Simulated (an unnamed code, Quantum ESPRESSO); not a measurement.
# BaF2 (Frankdicksonite): Raman and infrared activity

Which lines does BaF2 (Frankdicksonite) show in Raman and infrared spectra?

Main program and level: Quantum ESPRESSO 8.0 development, patched; DFT LDA, scalar-relativistic, plane waves, PseudoDojo norm-conserving pseudopotentials.

## (1) The structure

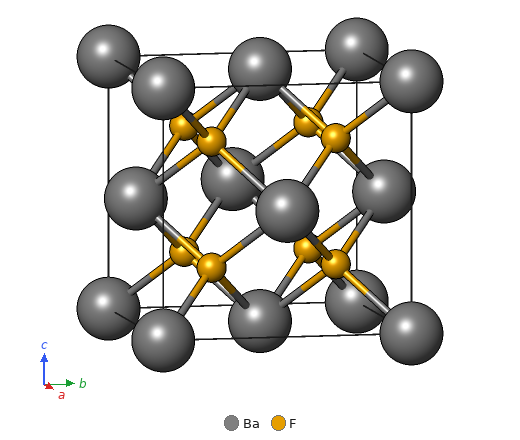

Start, viewed slightly off an axis; barium grey, fluorine orange. This picture shows the conventional cell, with its axes. Some periodic images of atoms are drawn too.

## (2) A probe with smearing

A cheap run with smearing and empty bands tells whether the crystal has a gap, which decides between fixed occupations and smearing later on.

Input file probe.in:

```
 &control
    calculation='scf',
    prefix='x',
    outdir='./tmp',
    pseudo_dir='./pseudo',
    tprnfor=.true.,
    tstress=.true.,
    verbosity='high',
 /
 &system
    ibrav=0,
    nat=3,
    ntyp=2,
    ecutwfc=84.0,
    occupations='smearing',
    smearing='gaussian',
    degauss=0.01,
 /
 &electrons
    conv_thr=1.0d-07,
    mixing_beta=0.7,
    electron_maxstep=100,
 /
ATOMIC_SPECIES
 Ba    137.3270  Ba.upf
 F      18.9984  F.upf
CELL_PARAMETERS angstrom
    -3.100050000    0.000000000    3.100050000
     0.000000000    3.100050000    3.100050000
    -3.100050000    3.100050000    0.000000000
ATOMIC_POSITIONS crystal
 Ba     0.000000000   0.000000000   0.000000000
 F      0.750000000   0.750000000   0.750000000
 F      0.250000000   0.250000000   0.250000000
K_POINTS automatic
 6 6 6 0 0 0
```

Run with:

```console
OMP_NUM_THREADS=1 mpirun -n 4 pw.x -nk 4 -in probe.in > probe.out
```

Output:

```text
[banners, grids, parts of the stress and lines that vanish by symmetry left out]
Program PWSCF v.8.0dev
     Message from routine setup:
     using ibrav=0 with symmetry is DISCOURAGED, use correct ibrav instead
[...]
kinetic-energy cutoff     =      84.0000  Ry
     charge density cutoff     =     336.0000  Ry
     scf convergence threshold =      1.0E-07
[...]
Exchange-correlation= SLA-PW-NOGX-NOGC
                           (   1   4   0   0   0   0   0)
[...]
48 Sym. Ops., with inversion, found
[...]
(     0          1          0      )
                  (     0          0          1      )
[...]
(  0.0000000  1.0000000  0.0000000 )
                  ( -0.0000000 -0.0000000  1.0000000 )
[...]
(     1          0         -1      )
                  (     0          0         -1      )
[...]
(     0          1         -1      )
                  (     0          1          0      )
[...]
( -1.0000000  0.0000000  0.0000000 )
                  (  0.0000000  1.0000000 -0.0000000 )
[...]
number of k points=    16  Gaussian smearing, width (Ry)=  0.0100
[...]
End of self-consistent calculation
[...]
the Fermi energy is     6.7381 ev
!    total energy              =    -155.16443635 Ry
[...]
convergence has been achieved in   8 iterations
[...]
atom    1 type  1   force =     0.00000000    0.00000000    0.00000000
     atom    2 type  2   force =     0.00000000    0.00000000    0.00000000
     atom    3 type  2   force =    -0.00000000    0.00000000   -0.00000000
[...]
Total force =     0.000000     Total SCF correction =     0.000000
[...]
total   stress  (Ry/bohr**3)                   (kbar)     P=      -41.50
[...]
XML data file, charge density, pseudopotentials, collected wavefunctions

   JOB DONE.
```

Elapsed: 6.9 s, on 4 MPI ranks of Arm Neoverse V1, shared host.

This step gave:

```yaml
volume_per_atom: 19.86 Å³
pressure: -4.15 GPa
gap_on_the_k_mesh: 6.451 eV
```

A gap of 6.5 eV opens on this mesh, so the crystal is taken as an insulator; the start stands at -4.2 GPa.

## (3) Relaxing the cell and atoms

The relaxation runs at a cutoff a fifth above that of the response, since stress converges more slowly with the basis than frequencies do. Forces and stress are brought to rest with tight thresholds.

Input file relax.in:

```
 &control
    calculation='vc-relax',
    prefix='x',
    outdir='./tmp',
    pseudo_dir='./pseudo',
    tprnfor=.true.,
    tstress=.true.,
    forc_conv_thr=2.0d-05,
    etot_conv_thr=1.0d-07,
    nstep=40,
 /
 &system
    ibrav=0,
    nat=3,
    ntyp=2,
    ecutwfc=101,
    occupations='fixed',
    nbnd=14,
 /
 &electrons
    conv_thr=1.0d-11,
    mixing_beta=0.7,
    electron_maxstep=100,
 /
 &ions
 /
 &cell
    press_conv_thr=0.2,
 /
ATOMIC_SPECIES
 Ba    137.3270  Ba.upf
 F      18.9984  F.upf
CELL_PARAMETERS angstrom
    -3.100050000    0.000000000    3.100050000
     0.000000000    3.100050000    3.100050000
    -3.100050000    3.100050000    0.000000000
ATOMIC_POSITIONS crystal
 Ba     0.000000000   0.000000000   0.000000000
 F      0.750000000   0.750000000   0.750000000
 F      0.250000000   0.250000000   0.250000000
K_POINTS automatic
 8 8 8 0 0 0
```

Run with:

```console
OMP_NUM_THREADS=1 mpirun -n 4 pw.x -nk 4 -in relax.in > relax.out
```

Output:

```text
[banners, grids, parts of the stress and lines that vanish by symmetry left out]
[banner, memory and clock lines left out]
Program PWSCF v.8.0dev

[...]
kinetic-energy cutoff     =     101.0000  Ry
     charge density cutoff     =     404.0000  Ry
     scf convergence threshold =      1.0E-11
[...]
energy convergence thresh.=      1.0E-07
     force convergence thresh. =      2.0E-05
     press convergence thresh. =      2.0E-01
     Exchange-correlation= SLA-PW-NOGX-NOGC
                           (   1   4   0   0   0   0   0)
[...]
48 Sym. Ops., with inversion, found
[...]
number of k points=    29
[...]
End of self-consistent calculation
[...]
highest occupied, lowest unoccupied level (ev):     2.7884    9.2207
!    total energy              =    -155.16447955 Ry
[...]
convergence has been achieved in  12 iterations
[...]
atom    1 type  1   force =     0.00000000    0.00000000   -0.00000000
     atom    2 type  2   force =    -0.00000000   -0.00000000    0.00000000
     atom    3 type  2   force =     0.00000000    0.00000000    0.00000000
     Total force =     0.000000     Total SCF correction =     0.000000
[...]
total   stress  (Ry/bohr**3)                   (kbar)     P=      -41.53
[...]
number of bfgs steps    =   0
[...]
CELL_PARAMETERS (angstrom)
[...]
ATOMIC_POSITIONS (crystal)
Ba              -0.0000000000       -0.0000000000        0.0000000000
F                0.7500000000        0.7500000000        0.7500000000
F                0.2500000000        0.2500000000        0.2500000000
[...]
New effective cutoffs (rho, wfc):  409.24  102.44
[...]
End of self-consistent calculation
[...]
highest occupied, lowest unoccupied level (ev):     2.9917    9.5112
!    total energy              =    -155.16654687 Ry
[...]
convergence has been achieved in   8 iterations
[...]
atom    1 type  1   force =     0.00000000    0.00000000    0.00000000
     atom    2 type  2   force =     0.00000000    0.00000000   -0.00000000
     atom    3 type  2   force =    -0.00000000   -0.00000000    0.00000000
     Total force =     0.000000     Total SCF correction =     0.000000
[...]
total   stress  (Ry/bohr**3)                   (kbar)     P=      -30.17
[...]
number of bfgs steps    =   1
[...]
CELL_PARAMETERS (angstrom)
[...]
ATOMIC_POSITIONS (crystal)
Ba              -0.0000000000        0.0000000000        0.0000000000
[...]
New effective cutoffs (rho, wfc):  418.10  104.66
[...]
End of self-consistent calculation
[...]
highest occupied, lowest unoccupied level (ev):     3.3124    9.9631
!    total energy              =    -155.16829444 Ry
[...]
convergence has been achieved in   9 iterations
[...]
atom    1 type  1   force =     0.00000000   -0.00000000   -0.00000000
     atom    2 type  2   force =     0.00000000    0.00000000    0.00000000
     atom    3 type  2   force =    -0.00000000   -0.00000000    0.00000000
     Total force =     0.000000     Total SCF correction =     0.000000
[...]
total   stress  (Ry/bohr**3)                   (kbar)     P=      -10.47
[...]
number of bfgs steps    =   2
[...]
CELL_PARAMETERS (angstrom)
[...]
ATOMIC_POSITIONS (crystal)
[...]
New effective cutoffs (rho, wfc):  422.78  105.83
[...]
End of self-consistent calculation
[...]
highest occupied, lowest unoccupied level (ev):     3.4852   10.2033
!    total energy              =    -155.16850047 Ry
[...]
convergence has been achieved in   9 iterations
[...]
atom    1 type  1   force =    -0.00000000    0.00000000   -0.00000000
     atom    2 type  2   force =     0.00000000    0.00000000   -0.00000000
     atom    3 type  2   force =    -0.00000000   -0.00000000    0.00000000
     Total force =     0.000000     Total SCF correction =     0.000000
[...]
total   stress  (Ry/bohr**3)                   (kbar)     P=        1.04
[...]
number of bfgs steps    =   3
[...]
CELL_PARAMETERS (angstrom)
[...]
ATOMIC_POSITIONS (crystal)
[...]
New effective cutoffs (rho, wfc):  422.36  105.72
[...]
End of self-consistent calculation
[...]
highest occupied, lowest unoccupied level (ev):     3.4695   10.1816
!    total energy              =    -155.16850240 Ry
[...]
convergence has been achieved in   6 iterations
[...]
atom    1 type  1   force =     0.00000000    0.00000000    0.00000000
     atom    2 type  2   force =    -0.00000000    0.00000000    0.00000000
     atom    3 type  2   force =     0.00000000    0.00000000    0.00000000
     Total force =     0.000000     Total SCF correction =     0.000000
[...]
total   stress  (Ry/bohr**3)                   (kbar)     P=       -0.03
[...]
number of bfgs steps    =   4
[...]
small trust_radius: resetting bfgs history
[...]
CELL_PARAMETERS (angstrom)
[...]
ATOMIC_POSITIONS (crystal)
[...]
New effective cutoffs (rho, wfc):  422.36  105.72
[...]
End of self-consistent calculation
[...]
highest occupied, lowest unoccupied level (ev):     3.4697   10.1818
!    total energy              =    -155.16850240 Ry
[...]
convergence has been achieved in   3 iterations
[...]
atom    1 type  1   force =     0.00000000   -0.00000000   -0.00000000
     atom    2 type  2   force =     0.00000000    0.00000000    0.00000000
     atom    3 type  2   force =     0.00000000    0.00000000    0.00000000
     Total force =     0.000000     Total SCF correction =     0.000000
[...]
total   stress  (Ry/bohr**3)                   (kbar)     P=       -0.02
[...]
bfgs converged in   6 scf cycles and   5 bfgs steps
[...]
End of BFGS Geometry Optimization
     Final enthalpy           =    -155.1685024016 Ry
     File ./tmp/x.bfgs deleted, as requested
[...]
CELL_PARAMETERS (angstrom)
[...]
ATOMIC_POSITIONS (crystal)
[...]
F                0.7500000000        0.7500000000        0.7500000000
F                0.2500000000        0.2500000000        0.2500000000
[...]
Final scf calculation at the relaxed structure.
[...]
kinetic-energy cutoff     =     101.0000  Ry
     charge density cutoff     =     404.0000  Ry
     scf convergence threshold =      1.0E-13
[...]
press convergence thresh. =      2.0E-01
     Exchange-correlation= SLA-PW-NOGX-NOGC
                           (   1   4   0   0   0   0   0)
[...]
48 Sym. Ops., with inversion, found
[...]
number of k points=    29
[...]
End of self-consistent calculation
[...]
highest occupied, lowest unoccupied level (ev):     3.4697   10.1818
!    total energy              =    -155.16849340 Ry
[...]
convergence has been achieved in  14 iterations
[...]
atom    1 type  1   force =     0.00000000   -0.00000000   -0.00000000
     atom    2 type  2   force =     0.00000000    0.00000000    0.00000000
     atom    3 type  2   force =    -0.00000000   -0.00000000   -0.00000000
     Total force =     0.000000     Total SCF correction =     0.000000
[...]
total   stress  (Ry/bohr**3)                   (kbar)     P=       -0.06
[...]
XML data file, charge density, pseudopotentials, collected wavefunctions
```

It took 2 min on 4 MPI ranks.

Step by step:

| step | energy less that of the first step (eV) | largest force (eV/Å) | pressure (GPa) | volume (Å³) |
| --- | --- | --- | --- | --- |
| 1 | 0.0000 | 0.0000 | -4.15 | 59.58 |
| 2 | -0.0281 | 0.0000 | -3.02 | 58.33 |
| 3 | -0.0519 | 0.0000 | -1.05 | 56.49 |
| 4 | -0.0547 | 0.0000 | 0.10 | 55.55 |
| 5 | -0.0547 | 0.0000 | 0.00 | 55.64 |
| 6 | -0.0547 | 0.0000 | 0.00 | 55.63 |
| 7 | -0.0546 | 0.0000 | -0.01 | 55.63 |

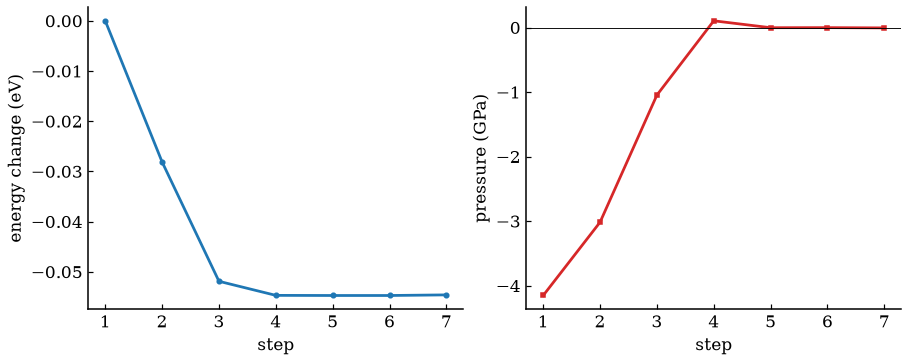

Energy and pressure along the relaxation.

| conventional cell, symmetrised | before | after | change |
| --- | --- | --- | --- |
| a (Å) | 6.200 | 6.060 | -2.3 % |
| b (Å) | 6.200 | 6.060 | -2.3 % |
| c (Å) | 6.200 | 6.060 | -2.3 % |
| volume (Å³/atom) | 19.86 | 18.54 | -6.6 % |

The relaxed structure:

```
Ba F
1.0
    -3.02997    0.00000    3.02997
     0.00000    3.02997    3.02997
    -3.02997    3.02997    0.00000
Ba F
1 2
Direct
  0.00000 0.00000 0.00000
  0.75000 0.75000 0.75000
  0.25000 0.25000 0.25000
```

The last row of the table of steps is pw.x's closing run on a basis chosen anew for the final cell, so its energy can jump.

Numbers from this step:

| Quantity | Value |
| --- | --- |
| volume per atom | 18.54 Å³ |
| pressure | -0.006000 GPa |
| gap on the k-mesh | 6.712 eV |

The volume changes by -6.6 % from the cell with which this run began.

## (4) Ground state

Perturbation theory inherits every error of the wavefunctions, so the threshold is set near the limit of the arithmetic. With a gap, occupations are fixed, which also allows the response to an electric field.

Input file scf.in:

```
 &control
    calculation='scf',
    prefix='x',
    outdir='./tmp',
    pseudo_dir='./pseudo',
    tprnfor=.true.,
    tstress=.true.,
 /
 &system
    ibrav=0,
    nat=3,
    ntyp=2,
    ecutwfc=84.0,
    occupations='fixed',
    nbnd=14,
 /
 &electrons
    conv_thr=1.0d-12,
    mixing_beta=0.7,
    electron_maxstep=100,
 /
ATOMIC_SPECIES
 Ba    137.3270  Ba.upf
 F      18.9984  F.upf
CELL_PARAMETERS angstrom
    -3.029967807    0.000000000    3.029967807
     0.000000000    3.029967807    3.029967807
    -3.029967807    3.029967807    0.000000000
ATOMIC_POSITIONS crystal
 Ba     0.000000000   0.000000000   0.000000000
 F      0.750000000   0.750000000   0.750000000
 F      0.250000000   0.250000000   0.250000000
K_POINTS automatic
 8 8 8 0 0 0
```

Run with:

```console
OMP_NUM_THREADS=1 mpirun -n 4 pw.x -nk 4 -in scf.in > scf.out
```

Output:

```text
[banners, grids, parts of the stress and lines that vanish by symmetry left out]
[banner, memory and clock lines left out]
Program PWSCF v.8.0dev

[...]
kinetic-energy cutoff     =      84.0000  Ry
     charge density cutoff     =     336.0000  Ry
     scf convergence threshold =      1.0E-12
[...]
Exchange-correlation= SLA-PW-NOGX-NOGC
                           (   1   4   0   0   0   0   0)
[...]
48 Sym. Ops., with inversion, found
[...]
number of k points=    29
[...]
End of self-consistent calculation
[...]
highest occupied, lowest unoccupied level (ev):     3.4697   10.1818
!    total energy              =    -155.16845011 Ry
[...]
convergence has been achieved in  13 iterations
[...]
atom    1 type  1   force =     0.00000000    0.00000000    0.00000000
     atom    2 type  2   force =    -0.00000000   -0.00000000    0.00000000
     atom    3 type  2   force =    -0.00000000   -0.00000000   -0.00000000
     Total force =     0.000000     Total SCF correction =     0.000000
[...]
total   stress  (Ry/bohr**3)                   (kbar)     P=       -0.08
[...]
XML data file, charge density, pseudopotentials, collected wavefunctions
```

Wall time 15 s (4 MPI ranks).

This step gave:

```
pressure : -0.008 GPa
```

The cell stands at -0.008 GPa, close enough for phonons.

[end of part 1 of 3]

[Host names and launcher messages were left out of these logs when they were recorded.]

[Logs are printed without paths, hosts, clocks, repeated set-up lines and the standing remarks that a program may print on its own settings, such as how far it seeks lower states.]

[Hosts, paths, dates, database ids (printed as entryN), source tags and the programs' standing remarks are cut or masked in the printed files.]
